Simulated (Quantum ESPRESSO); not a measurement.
# Migration path: V_Na in Na₂MoO₄

A Na vacancy in Na₂MoO₄ (Fd3̄m), in a supercell of 56 atoms with charge −1. A path for a Na atom between two relaxed sites was found by the nudged elastic band method with three images, the highest of which climbs to the saddle (PBEsol, Quantum ESPRESSO). Points are images; the line only guides the eye.

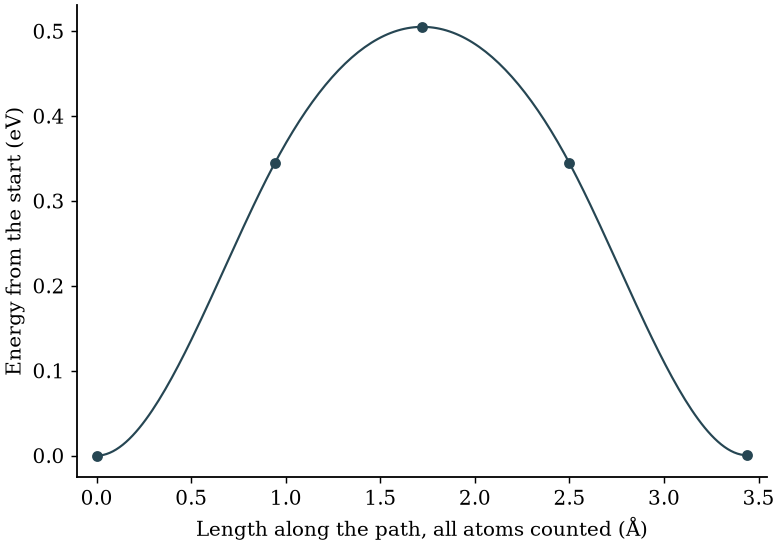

The barrier is 0.51 eV, the same both ways to within 0.01 eV. With an assumed attempt frequency of 10¹³ per second, that means about 6.6 × 10⁹ hops per second at 800 K. Charged cells stand in a uniform background.

Unless a measurement is named, the values are calculated.

The run (Quantum ESPRESSO's neb.x, nudged elastic band, PBEsol, Na15Mo8O32, 55 atoms, charge -1, cutoff 544.2 eV) took 68 min on 4 MPI ranks of Arm Neoverse V2, shared host.

[This study's Quantum ESPRESSO runs used version 7.5.]
